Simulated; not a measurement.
# Monte Carlo for the magnet MnO

Manganosite (MnO), cubic, space group Fm3̄m (No. 225), a = 4.446 Å. Exchange couplings were computed with PBEsol+U (a plane-wave cutoff of 420 eV and 10 × 10 × 5 k-points for the magnetic cell of 4 atoms), with U = 4 eV on Mn d, in the antiferromagnetic state. A classical Heisenberg model with these couplings (pairs out to 6.3 Å, 512 spins in a periodic cell) was then sampled by Monte Carlo. The order parameter is 1 when all spins follow the pattern of the state that the couplings come from.

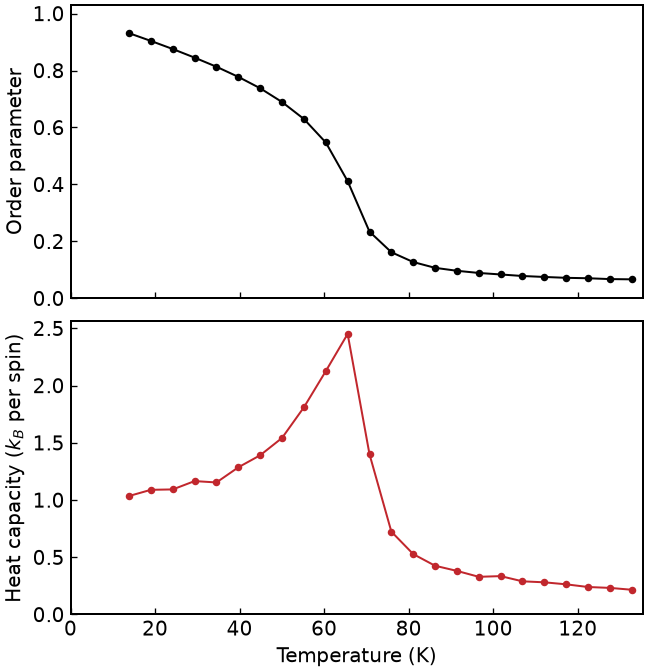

The heat capacity is highest at 66 K, and the order parameter falls through one half at 62 K. Mean-field theory with the same couplings gives 115 K, 76 % more: it leaves out fluctuations, and the small cell moves the peak down by a few per cent too. The measured Néel temperature is about 118 K (arXiv:1410.6377); the peak computed here lies 44 % below it.

Run time: 2 min on 4 threads of Arm Neoverse V1, shared host (SCF, exchange couplings and bands, from a saved state, PBEsol+U, spin-polarised, MnO, 4 atoms, k-mesh 10×10×5, cutoff 420 eV). The earlier runs whose files it reads are not counted.
